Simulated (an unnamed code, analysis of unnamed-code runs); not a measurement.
# Does N_O go to the (110) surface of La2O3?, part 2 of 3

How does the energy of N_O change with depth under the (110) face of La2O3? Model: a cell of 120 host atoms with 1 O taken out and 1 N put in, a symmetric slab with vacuum.

unnamed code; plane-wave PAW DFT, PBEsol; a slab with vacuum, neutral defects.

So far. Step 2 (The clean slab): On a dense mesh the slab's energy differs by under 1 meV an atom, so the sampling is kept; the layers are compared at one sampling, where most of this error should cancel, which was not tested. Step 3 (Does the supercell reconstruct?): Atoms end at most 0.01 Å from the small cell's positions, so the small cell's structure is at least a local minimum.

### Step 4. The defect, layer by layer

Level of this step: plane-wave PAW DFT, PBEsol, periodic cell with vacuum; relaxation of a neutral defect in a slab; PAW set soft_1 (unnamed code).

Each layer's defect is relaxed from random displacements. Layer 1 is shown in full.

layer1_M1.relax/input.yaml

```yaml
crystal:
  lattice:
    - [12.223908, 0.0, 0.0]
    - [0.0, 13.616614, 0.0]
    - [0.0, 0.0, 23.0]
  atoms:
    - { symbol: La, position: [0.37875434, 0.16707772, 0.3678105] }
    - { symbol: La, position: [0.3739648, 0.41170852, 0.29534107] }
    - { symbol: La, position: [0.1201642, 0.33276834, 0.37096808] }
    - { symbol: La, position: [0.13511375, 0.07568694, 0.29179692] }
    - { symbol: La, position: [0.37494221, 0.16668483, 0.53891421] }
    - { symbol: La, position: [0.37485449, 0.41669432, 0.46049465] }
    - { symbol: La, position: [0.12321661, 0.33388076, 0.54072634] }
    - { symbol: La, position: [0.12327528, 0.08385966, 0.45870685] }
    - { symbol: La, position: [0.37429597, 0.16149227, 0.70412898] }
    - { symbol: La, position: [0.37882471, 0.41697809, 0.63162093] }
    - { symbol: La, position: [0.13495104, 0.32622731, 0.70769671] }
    - { symbol: La, position: [0.12034434, 0.08273692, 0.62847076] }
    - { symbol: O, position: [0.17712946, 0.16189426, 0.37056274] }
    - { symbol: O, position: [0.18346121, 0.41881749, 0.28803632] }
    - { symbol: O, position: [0.31662121, 0.33524295, 0.37583417] }
    - { symbol: O, position: [0.31935191, 0.07713268, 0.28674064] }
    - { symbol: O, position: [-0.01228285, 0.26501271, 0.30714579] }
    - { symbol: O, position: [0.00197248, -0.00304062, 0.36444023] }
    - { symbol: O, position: [0.17588302, 0.16907746, 0.54054752] }
    - { symbol: O, position: [0.1757555, 0.41908765, 0.45890037] }
    - { symbol: O, position: [0.32319295, 0.33264105, 0.54302492] }
    - { symbol: O, position: [0.32325111, 0.0826488, 0.45637389] }
    - { symbol: O, position: [0.00065468, 0.25071526, 0.45975162] }
    - { symbol: O, position: [0.00080784, 0.00075371, 0.53966993] }
    - { symbol: O, position: [0.18386394, 0.16850523, 0.71150395] }
    - { symbol: O, position: [0.17728773, 0.41187588, 0.62881403] }
    - { symbol: O, position: [0.31918336, 0.32761417, 0.71287898] }
    - { symbol: O, position: [0.31686391, 0.08518194, 0.62362123] }
    - { symbol: O, position: [0.00144499, 0.24729822, 0.63499327] }
    - { symbol: O, position: [-0.01196112, 0.01483116, 0.6923644] }
    - { symbol: La, position: [0.37874367, 0.66672542, 0.36800997] }
    - { symbol: La, position: [0.37452113, 0.91110223, 0.2953363] }
    - { symbol: La, position: [0.12051654, 0.83260539, 0.37110706] }
    - { symbol: La, position: [0.13462986, 0.57658582, 0.29189767] }
    - { symbol: La, position: [0.37491834, 0.66668613, 0.53911877] }
    - { symbol: La, position: [0.37501761, 0.91664395, 0.46063479] }
    - { symbol: La, position: [0.12321737, 0.83392695, 0.54078836] }
    - { symbol: La, position: [0.12314117, 0.58389265, 0.45898216] }
    - { symbol: La, position: [0.3742711, 0.66137829, 0.70435695] }
    - { symbol: La, position: [0.37871302, 0.91691926, 0.63173094] }
    - { symbol: La, position: [0.13488306, 0.82609888, 0.70780813] }
    - { symbol: La, position: [0.12034857, 0.58270301, 0.62864005] }
    - { symbol: O, position: [0.1772024, 0.66181717, 0.37091347] }
    - { symbol: O, position: [0.18414434, 0.91803703, 0.2879026] }
    - { symbol: O, position: [0.31714109, 0.83511541, 0.37589819] }
    - { symbol: O, position: [0.31882075, 0.57786754, 0.28666918] }
    - { symbol: O, position: [-0.01146692, 0.76416605, 0.30728389] }
    - { symbol: O, position: [0.0009001, 0.49738032, 0.3646345] }
    - { symbol: O, position: [0.17586087, 0.66912683, 0.5407798] }
    - { symbol: O, position: [0.17603414, 0.91906841, 0.45895602] }
    - { symbol: O, position: [0.32318248, 0.832679, 0.54315371] }
    - { symbol: O, position: [0.32309766, 0.58264232, 0.45666251] }
    - { symbol: O, position: [0.00082163, 0.75080144, 0.46000097] }
    - { symbol: O, position: [0.00078342, 0.50069474, 0.53982169] }
[... 6 lines left out ...]
    - { symbol: La, position: [0.87871077, 0.16704876, 0.36784881] }
    - { symbol: La, position: [0.87410412, 0.41168032, 0.29537707] }
    - { symbol: La, position: [0.6201562, 0.33279412, 0.37092495] }
    - { symbol: La, position: [0.63520453, 0.07556468, 0.29176906] }
    - { symbol: La, position: [0.87486927, 0.16674603, 0.5389124] }
    - { symbol: La, position: [0.87479746, 0.41675702, 0.46051834] }
[... 28 lines left out ...]
    - { symbol: La, position: [0.8749147, 0.666795, 0.53915191] }
    - { symbol: La, position: [0.87499001, 0.91671419, 0.46060668] }
    - { symbol: La, position: [0.6232041, 0.83399603, 0.54078874] }
    - { symbol: La, position: [0.62313596, 0.58398452, 0.45900232] }
    - { symbol: La, position: [0.87439959, 0.66133909, 0.70433654] }
    - { symbol: La, position: [0.87874888, 0.9169235, 0.63169151] }
    - { symbol: La, position: [0.63502553, 0.82602075, 0.70782023] }
    - { symbol: La, position: [0.62036427, 0.5827417, 0.62868583] }
[... 9 lines left out ...]
    - { symbol: O, position: [0.82303456, 0.58270831, 0.45670763] }
    - { symbol: O, position: [0.50085527, 0.75075723, 0.45999426] }
    - { symbol: O, position: [0.50074804, 0.50078589, 0.53986215] }
    - { symbol: O, position: [0.68402863, 0.66834303, 0.71178721] }
    - { symbol: O, position: [0.6771788, 0.91188386, 0.6289629] }
    - { symbol: O, position: [0.81927928, 0.82740862, 0.71289761] }
    - { symbol: O, position: [0.81694901, 0.58519803, 0.62383017] }
    - { symbol: O, position: [0.50158751, 0.74715639, 0.63532165] }
    - { symbol: "N", position: [0.48808836, 0.51471206, 0.69246328] }
basis:
  ecutwfc: 420
  xc_grid: 2
hamiltonian:
  xc: pbesol
  pseudopotentials: { kind: paw, paw: { folder: soft_1 }, xc_functional: pbe }
kpoints:
  mp_grid: { grid: [2, 2, 1] }
magnetization:
  spin_polarized: true
  initial_magnetization: 1
  spin_locking: { lock_magnetization: hard }
scf:
  occupations: { method: fermi_dirac, width: 0.01 }
  max_iter: 80
output:
  forces: true
relax:
  f_tol: 0.03
  max_steps: 90
  random_displacement: { amplitude: 0.05, seed: 7699 }
```

Command:

```console
> dft run input.yaml --threads 32 --pin off --max-ram 84787MiB --backend cuda --events-out ev --progress --plain --runs-dir out --max-vram 78GiB
```

Numbers of over 12 decimals in the logs are rounded to 6 here.

Log:

```text
[...]
Crystal: 120 atoms, lattice volume = 3828.309 Å³
Basis set: ecut = 420 eV, 74873 PW (Γ), exchange–correlation on 180×192×320 points (8 copies of the dense FFT grid, shifted against one another)
Bands: 600, of which v1, the nominal top of the filled ones, is band 480 counted from 1 (479 counted from 0)
Symmetry: 1 space group operations
k-points: 4
[...]
Starting moments: Σ|m| = 1 μB on 120 of 120 sites
[...]
SCF iter   1: F=—  HF=-336320.319797 eV  |F-HF|=—  |Δ(HF+E_count)|=         —  Δρ=5.55e-2 (↑5.52e-2 ↓5.55e-2)  dr2=6.12e2  dr2_m=6.72e-1  M=1.000 μB ∫|m|=1.095 μB  β_m=0.30  ethr=3.10e-3  ⟨swp⟩=7.5  Hψ=25400  notcnv=0  defer=618
[...]
spin=Collinear: Resta preconditioning applied to the charge; magnetization (m = ρ↑ − ρ↓) channel mixes plain (no charge-response kernel on spin).
SCF iter   2: F=—  HF=-336175.255369 eV  |F-HF|=—  |Δ(HF+E_count)|=    1.45e2  Δρ=1.56e-2 (↑1.55e-2 ↓1.56e-2)  dr2=7.25e1  dr2_m=2.18e-1  M=1.000 μB ∫|m|=1.087 μB  β_m=0.35  ethr=3.10e-3  ⟨swp⟩=4.1  Hψ=11035  notcnv=0  defer=896
[...]
SCF iter  35: F=-336153.787368 eV  HF=-336153.787368 eV  |F-HF|=9.98e-8  |Δ(HF+E_count)|=   1.36e-6  Δρ=2.83e-6 (↑7.84e-7 ↓2.83e-6)  dr2=2.39e-7  dr2_m=6.70e-8  M=1.000 μB ∫|m|=1.115 μB  ethr=3.20e-10  ⟨swp⟩=3.5  Hψ=11806  notcnv=0
at 5 of the mixer's solves, the last at iteration 23, it left a direction of its history that read negative out of its fit and stepped the other way along it
SCF 1 converged in 35 iterations: F = -336153.787368 eV  dr2 = 2.39e-7
[...]
relax step   1: F+E_penalty+E_count = -336153.78736803 eV  Δ(F+E_penalty+E_count) = +0.000e0 eV  max|allowed force component| = 1.052e0 eV/Å  Δτ_max = 0.0000 Å  (35 SCF iters, dr2 threshold 2.25e-5 eV, accepted)
[...]
relax step   3: F+E_penalty+E_count = -336155.14605350 eV  Δ(F+E_penalty+E_count) = -1.359e0 eV  max|allowed force component| = 3.973e-1 eV/Å  Δτ_max = 0.0967 Å  (14 SCF iters, accepted)
[...]
relax step   9: F+E_penalty+E_count = -336155.41244542 eV  Δ(F+E_penalty+E_count) = -4.328e-3 eV  max|allowed force component| = 5.181e-2 eV/Å  Δτ_max = 0.0344 Å  (11 SCF iters, accepted)
[...]
relax step  15: F+E_penalty+E_count = -336155.43756545 eV  Δ(F+E_penalty+E_count) = -2.729e-3 eV  max|allowed force component| = 3.933e-2 eV/Å  Δτ_max = 0.0146 Å  (7 SCF iters, dr2 threshold 2.63e-6 eV, accepted)
[...]
SCF 17 converged in 9 iterations: F = -336155.441609 eV  dr2 = 1.91e-8
[...]
- { symbol: La, position: [0.621563, 0.333046, 0.370827] }
    - { symbol: La, position: [0.634830, 0.077310, 0.292414] }
    - { symbol: La, position: [0.876622, 0.166296, 0.541024] }
    - { symbol: La, position: [0.875816, 0.417326, 0.460331] }
    - { symbol: La, position: [0.624619, 0.333558, 0.540306] }
    - { symbol: La, position: [0.623456, 0.085345, 0.460837] }
    - { symbol: La, position: [0.870697, 0.171378, 0.707202] }
    - { symbol: La, position: [0.879380, 0.419743, 0.629873] }
    - { symbol: La, position: [0.629810, 0.332784, 0.706286] }
    - { symbol: La, position: [0.622516, 0.084489, 0.631888] }
    - { symbol: O, position: [0.676487, 0.161771, 0.371993] }
    - { symbol: O, position: [0.686865, 0.416417, 0.287343] }
    - { symbol: O, position: [0.818197, 0.334743, 0.375786] }
    - { symbol: O, position: [0.818779, 0.079026, 0.287351] }
    - { symbol: O, position: [0.488662, 0.264993, 0.307656] }
    - { symbol: O, position: [0.498485, -0.002418, 0.364063] }
    - { symbol: O, position: [0.678584, 0.167944, 0.543764] }
    - { symbol: O, position: [0.676772, 0.419027, 0.458526] }
    - { symbol: O, position: [0.824576, 0.331780, 0.542249] }
    - { symbol: O, position: [0.822835, 0.083375, 0.458234] }
    - { symbol: O, position: [0.502377, 0.250695, 0.462421] }
    - { symbol: O, position: [0.497511, 0.003994, 0.539866] }
    - { symbol: O, position: [0.687282, 0.171286, 0.713516] }
    - { symbol: O, position: [0.681156, 0.412975, 0.626652] }
[...]
- { symbol: La, position: [0.879315, 0.667441, 0.367432] }
    - { symbol: La, position: [0.874209, 0.912893, 0.295611] }
    - { symbol: La, position: [0.619905, 0.832786, 0.370467] }
    - { symbol: La, position: [0.637660, 0.573973, 0.290774] }
[...]
- { symbol: La, position: [0.623299, 0.584142, 0.456773] }
    - { symbol: La, position: [0.868585, 0.660750, 0.704138] }
    - { symbol: La, position: [0.875396, 0.912212, 0.632360] }
    - { symbol: La, position: [0.626728, 0.823619, 0.706185] }
    - { symbol: La, position: [0.618413, 0.581894, 0.625115] }
[...]
- { symbol: O, position: [0.674359, 0.664245, 0.710677] }
    - { symbol: O, position: [0.672004, 0.912585, 0.628307] }
    - { symbol: O, position: [0.809326, 0.824698, 0.712462] }
    - { symbol: O, position: [0.813291, 0.586845, 0.622582] }
    - { symbol: O, position: [0.500808, 0.747492, 0.631717] }
    - { symbol: N, position: [0.493359, 0.494306, 0.697864] }
```

It took 1.9 min on 1 × NVIDIA GB200 with 32 threads of Arm Neoverse V2, shared host; peak memory 2.5 GiB; 10 min of CPU time.

Step by step:

| step | energy less that of the first step (eV) | largest force component (eV/Å) |
| --- | --- | --- |
| 1 | 0.0000 | 1.0524 |
| 2 | 1.3689 | 2.1589 |
| 3 | -1.3587 | 0.3973 |
| 4 | -1.5314 | 0.1563 |
| 5 | -1.5895 | 0.0929 |
| 6 | -1.6096 | 0.1324 |
| 7 | -1.6208 | 0.0954 |
| 8 | -1.6180 | 0.1115 |
| 9 | -1.6251 | 0.0518 |
| 10 | -1.6277 | 0.0559 |
| 11 | -1.6327 | 0.0825 |
| 12 | -1.6215 | 0.2132 |
| 13 | -1.6427 | 0.0474 |
| 14 | -1.6475 | 0.0893 |
| 15 | -1.6502 | 0.0393 |
| 16 | -1.6529 | 0.0411 |
| 17 | -1.6542 | 0.0240 |

Relaxation steps 2, 8, 12 were tried and not accepted.

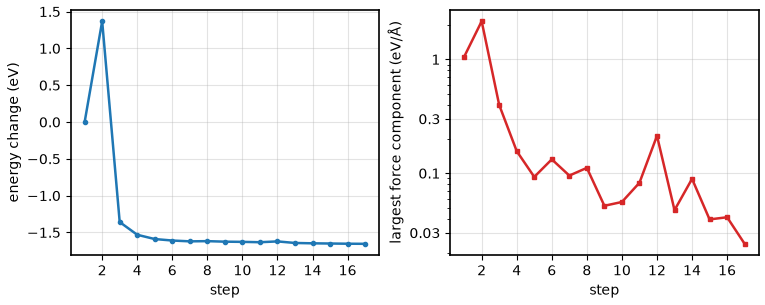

Energy and largest force along the relaxation.

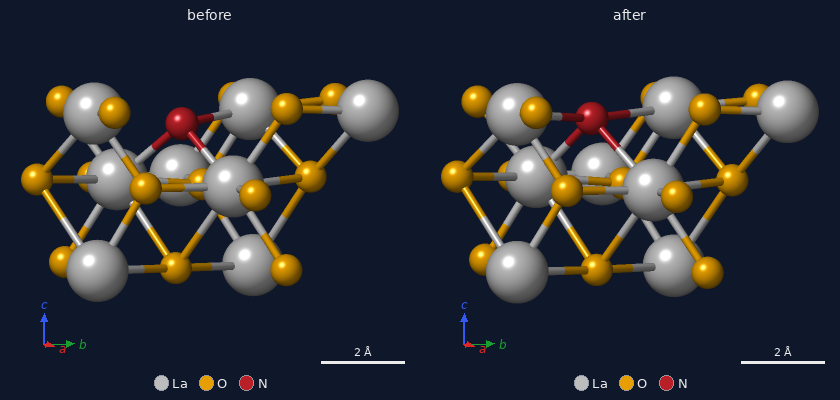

Before and after: the atoms that start within 5 Å of the centre. O30, which moves most, is ringed if it is among them.

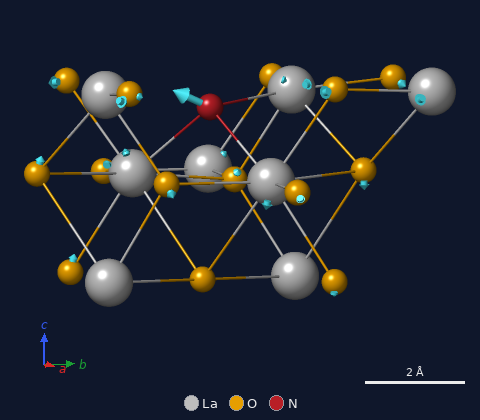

Displacements in the relaxation from the typed sites near the centre, exaggerated, the mean shift taken out; the longest in the cell stands for 0.58 Å.

The atoms that moved most (Å, from the sites as typed, ahead of the random displacement, the mean shift of all atoms taken out):

| atom | dx | dy | dz | length |
| --- | --- | --- | --- | --- |
| O30 | 0.290 | -0.498 | -0.007 | 0.577 |
| N120 | 0.067 | -0.277 | 0.122 | 0.310 |
| O88 | 0.107 | -0.007 | 0.116 | 0.158 |
| La69 | -0.042 | 0.135 | 0.068 | 0.157 |
| O56 | 0.109 | -0.008 | -0.113 | 0.157 |
| La41 | -0.035 | 0.128 | -0.063 | 0.147 |
| O115 | -0.116 | -0.055 | -0.028 | 0.132 |
| O25 | -0.113 | -0.053 | 0.033 | 0.129 |

Neighbours of N120 at the end:

| atom | distance (Å) |
| --- | --- |
| La10 | 2.305 |
| La102 | 2.561 |
| La71 | 2.767 |
| La39 | 2.798 |
| O58 | 2.970 |
| O86 | 3.030 |
| O115 | 3.215 |
| O27 | 3.249 |

All relaxations:

| layer | depth (Å) | moment (μB) | outcome | structures computed | largest displacement from the input (Å) | time |
| --- | --- | --- | --- | --- | --- | --- |
| 1 | 0.47 | 1 | converged | 17 | 0.58 | 1.9 min |
| 2 | 2.05 | 1 | converged | 10 | 0.24 | 59 s |
| 3 | 3.98 | 1 | converged | 9 | 0.05 | 65 s |

The relaxation ends 14 meV an atom lower than the displaced start, with a largest force component of 0.024 eV/Å.

(Part 2 of 3 ends here.)

[Logs are printed without paths, hosts, clocks, repeated set-up lines and the standing remarks that a program may print on its own settings, such as how far it seeks lower states.]

[Hosts, paths, dates, database ids (printed as entryN), source tags and the programs' standing remarks are cut or masked in the printed files.]

[Maps of the electrostatic potential energy from the unnamed code leave out the sawtooth potential of an applied field or a dipole correction, so their vacuum need not be flat.]
